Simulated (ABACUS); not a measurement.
# Tune calculation of Ge (part 1 of 2)

System: Ge (1 atom in the cell).
Method: Kohn-Sham DFT of a periodic cell, PBE, PseudoDojo NC SR 0.5 PBE standard, no spin polarisation (ABACUS 3.10.1).

The structure derives from a Materials Project entry. It belongs to a series of runs on one base structure; here: symmetry: 1.

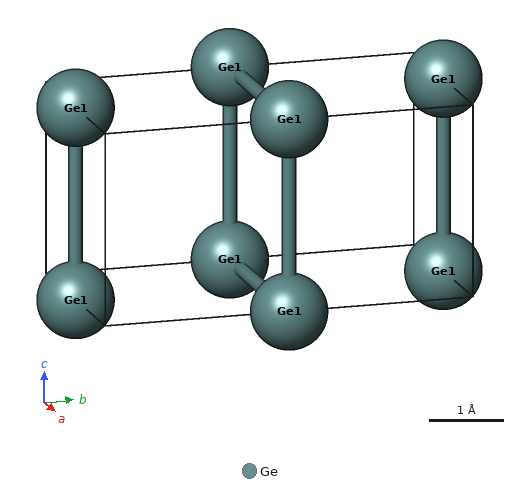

**Figure 1.** The structure (ball-and-stick view of the cell 2 times as large as that of the calculation, set on its symmetry axes, seen slightly off an axis; atoms are numbered from 1 in the order of the input). An atom can appear more than once, as a periodic image.

Input file:
```
INPUT_PARAMETERS
suffix              Ge
calculation         scf
basis_type          lcao
pseudo_dir          ./
orbital_dir         ./
symmetry            1
dft_functional      pbe
ecutwfc             100
pseudo_rcut         7
nspin               1
nbands              11
ks_solver           genelpa
smearing_method     fd
smearing_sigma      0.00734986
scf_thr             1e-07
scf_nmax            60
mixing_type         broyden
mixing_beta         0.7
cal_force           1
cal_stress          1
out_mul             1
```

File STRU:
```
ATOMIC_SPECIES
Ge 72.6300 Ge.upf

NUMERICAL_ORBITAL
Ge_confined-atom_7au_3s3p3d1f.orb

LATTICE_CONSTANT
1.8897261246

LATTICE_VECTORS
1.3971490000 -2.6005160000 0.0000000000
1.3971490000 2.6005160000 0.0000000000
0.0000000000 0.0000000000 2.6982310000

ATOMIC_POSITIONS
Direct

Ge
0.0
1
0.5000000000 0.5000000000 0.0000000000 1 1 1
```

File KPT:
```
K_POINTS
0
Gamma
5 5 4 0 0 0
```

Run as:
```bash
OMP_NUM_THREADS=1 mpirun -np 4 abacus > log
```

Log:
```
ABACUS v3.10.1

               Atomic-orbital Based Ab-initio Computation at UStc

 ------------------------------------------------------------------------------------

 READING GENERAL INFORMATION
                           global_out_dir = OUT.Ge/
                           global_in_card = INPUT
                               pseudo_dir = ./
                              orbital_dir = ./
                                    DSIZE = 4
                                    GSIZE = 1

 READING UNITCELL INFORMATION
                                    ntype = 1
                  lattice constant (Bohr) = 1.88973
              lattice constant (Angstrom) = 1

 READING ATOM TYPE 1
                               atom label = Ge
                      L=0, number of zeta = 3
                      L=1, number of zeta = 3
                      L=2, number of zeta = 3
                      L=3, number of zeta = 1
             number of atom for this type = 1

                        TOTAL ATOM NUMBER = 1
DIRECT COORDINATES
    atom                   x                   y                   z     mag                  vx                  vy                  vz
taud_Ge1            0.5000000000        0.5000000000        0.0000000000  0.0000        0.0000000000        0.0000000000        0.0000000000

                          Volume (Bohr^3) = 132.315
                             Volume (A^3) = 19.607

 Lattice vectors: (Cartesian coordinate: in unit of a_0)
             +1.39715            -2.60052                  +0
             +1.39715            +2.60052                  +0
                   +0                  +0            +2.69823
 Reciprocal vectors: (Cartesian coordinate: in unit of 2 pi/a_0)
            +0.357872            -0.19227                  +0
            +0.357872            +0.19227                  -0
                   -0                  -0           +0.370613
 The esolver type has been set to : ksdft_lcao

                PAO radial cut off (Bohr) = 7

 Read in pseudopotential file is Ge.upf
                     pseudopotential type = NC
          exchange-correlation functional = PBE
                 nonlocal core correction = 1
                        valence electrons = 14
                                     lmax = 2
                           number of zeta = 3
                     number of projectors = 6
                           L of projector = 0
                           L of projector = 0
                           L of projector = 1
                           L of projector = 1
                           L of projector = 2
                           L of projector = 2
     initial pseudo atomic orbital number = 9

 SETUP THE ELECTRONS NUMBER
            electron number of element Ge = 14
      total electron number of element Ge = 14
            AUTOSET number of electrons:  = 14
                           occupied bands = 7
                                   NLOCAL = 34
                                   NBANDS = 11
                                   NBANDS = 11
                                   NLOCAL = 34

%%%%%%%%%%%%%%%%%%%%%%%%%%%%%%%%%%%%%%%%%%%%%%%%%%%%%%%%%%%%%%%%%%%%%%%%%%%%%%%%%%%%%%%%%%%%%%%%%%%%%%%%%%
 Warning: the number of valence electrons in pseudopotential > 4 for Ge: [Ar] 3d10 4s2 4p2
 Pseudopotentials with additional electrons can yield (more) accurate outcomes, but may be less efficient.
 If you're confident that your chosen pseudopotential is appropriate, you can safely ignore this warning.
%%%%%%%%%%%%%%%%%%%%%%%%%%%%%%%%%%%%%%%%%%%%%%%%%%%%%%%%%%%%%%%%%%%%%%%%%%%%%%%%%%%%%%%%%%%%%%%%%%%%%%%%%%

 SETUP THE PLANE WAVE BASIS
 energy cutoff for charge/potential (unit:Ry) = 400
            fft grid for charge/potential = [ 36, 36, 36 ]
                        fft grid division = [ 3, 3, 3 ]
        big fft grid for charge/potential = [ 12, 12, 12 ]
                                     nbxx = 432
                                     nrxx = 11664

 SETUP PLANE WAVES FOR CHARGE/POTENTIAL
                    number of plane waves = 17779
                         number of sticks = 819

 PARALLEL PW FOR CHARGE/POTENTIAL
     PROC   COLUMNS(POT)             PW
        1            204           4444
        2            205           4445
        3            205           4445
        4            205           4445
 --------------- sum -------------------
        4            819          17779
                            number of |g| = 1623
                                  max |g| = 36.1679
                                  min |g| = 0

----------- Double Check Mixing Parameters Begin ------------
mixing_type: broyden
mixing_beta: 0.7
mixing_gg0: 1
mixing_gg0_min: 0.1
mixing_ndim: 8
----------- Double Check Mixing Parameters End ------------

 LATTICE VECTORS: (CARTESIAN COORDINATE: IN UNIT OF A0)
             +1.39715            -2.60052                  +0
             +1.39715            +2.60052                  +0
                   +0                  +0            +2.69823
                       right hand lattice = 1
                                   NORM_A = 2.95207
                                   NORM_B = 2.95207
                                   NORM_C = 2.69823
                           ALPHA (DEGREE) = 90
                           BETA  (DEGREE) = 90
                           GAMMA (DEGREE) = 123.505

 The lattice vectors have been changed (STRU_SIMPLE.cif)

(for optimal symmetric configuration:)
                             BRAVAIS TYPE = 11
                     BRAVAIS LATTICE NAME = 11. Orthorhombic C (base-centered)
                                    ibrav = 11
                                    IBRAV = 11
                                  BRAVAIS = BASE CENTERED ORTHORHOMBIC CELL
                       LATTICE CONSTANT A = 2.7943
                                B/A RATIO = 1.8613
                                C/A RATIO = 0.96562
Original cell was already a primitive cell.
                        ROTATION MATRICES = 8
              PURE POINT GROUP OPERATIONS = 8
                   SPACE GROUP OPERATIONS = 8
                                       C2 = 3
                                       C3 = 0
                                       C4 = 0
                                       C6 = 0
                                       S1 = 3
                                       S3 = 0
                                       S4 = 0
                                       S6 = 0
                              POINT GROUP = D_2h
                                       C2 = 3
                                       C3 = 0
                                       C4 = 0
                                       C6 = 0
                                       S1 = 3
                                       S3 = 0
                                       S4 = 0
                                       S6 = 0
               POINT GROUP IN SPACE GROUP = D_2h

 SETUP K-POINTS
                                    nspin = 1
                   Input type of k points = Monkhorst-Pack(Gamma)
                                   nkstot = 100
                       right hand lattice = 1
(for reciprocal lattice: )
                             BRAVAIS TYPE = 11
                     BRAVAIS LATTICE NAME = 11. Orthorhombic C (base-centered)
                                    ibrav = 11
                       right hand lattice = 1
(for k-lattice: )
                             BRAVAIS TYPE = 11
                     BRAVAIS LATTICE NAME = 11. Orthorhombic C (base-centered)
                                    ibrav = 11
                       right hand lattice = 1
                        ROTATION MATRICES = 8
                               nkstot_ibz = 27
K-POINTS REDUCTION ACCORDING TO SYMMETRY
     IBZ    DIRECT_X    DIRECT_Y    DIRECT_Z  WEIGHT  ibz2bz
       1  0.00000000  0.00000000  0.00000000  0.0100       0
       2  0.20000000  0.00000000  0.00000000  0.0400       1
       3  0.40000000  0.00000000  0.00000000  0.0400       2
       4  0.20000000  0.20000000  0.00000000  0.0200       6
       5  0.40000000  0.20000000  0.00000000  0.0400       7
       6 -0.20000000  0.40000000  0.00000000  0.0400       8
       7 -0.20000000  0.20000000  0.00000000  0.0200       9
       8  0.40000000  0.40000000  0.00000000  0.0200      12
       9 -0.40000000  0.40000000  0.00000000  0.0200      13
      10  0.00000000  0.00000000  0.25000000  0.0200      25
      11  0.20000000  0.00000000  0.25000000  0.0800      26
      12  0.40000000  0.00000000  0.25000000  0.0800      27
      13  0.20000000  0.20000000  0.25000000  0.0400      31
      14  0.40000000  0.20000000  0.25000000  0.0800      32
      15 -0.20000000  0.40000000  0.25000000  0.0800      33
      16 -0.20000000  0.20000000  0.25000000  0.0400      34
      17  0.40000000  0.40000000  0.25000000  0.0400      37
      18 -0.40000000  0.40000000  0.25000000  0.0400      38
      19  0.00000000  0.00000000  0.50000000  0.0100      50
      20  0.20000000  0.00000000  0.50000000  0.0400      51
      21  0.40000000  0.00000000  0.50000000  0.0400      52
      22  0.20000000  0.20000000  0.50000000  0.0200      56
      23  0.40000000  0.20000000  0.50000000  0.0400      57
      24 -0.20000000  0.40000000  0.50000000  0.0400      58
      25 -0.20000000  0.20000000  0.50000000  0.0200      59
      26  0.40000000  0.40000000  0.50000000  0.0200      62
      27 -0.40000000  0.40000000  0.50000000  0.0200      63

                               nkstot now = 27
[... K-POINTS DIRECT COORDINATES: 27 rows ...]

           k-point number in this process = 27
       minimum distributed K point number = 27
[... stars of the k points ...]

[... K-POINTS CARTESIAN COORDINATES: 27 rows ...]

[... K-POINTS DIRECT COORDINATES: 27 rows ...]

 SETUP PLANE WAVES FOR WAVE FUNCTIONS
     energy cutoff for wavefunc (unit:Ry) = 100
              fft grid for wave functions = [ 36, 36, 36 ]
                    number of plane waves = 3083
                         number of sticks = 253

 PARALLEL PW FOR WAVE FUNCTIONS
     PROC   COLUMNS(POT)             PW
        1             63            771
        2             64            772
        3             63            771
        4             63            769
 --------------- sum -------------------
        4            253           3083

 SET NONLOCAL PSEUDOPOTENTIAL PROJECTORS
 max number of nonlocal projetors among all species is 6

 -------------------------------------------
 SELF-CONSISTENT
 -------------------------------------------
```

Hardware: 4 MPI ranks of AMD EPYC 7R43 (Zen 3).
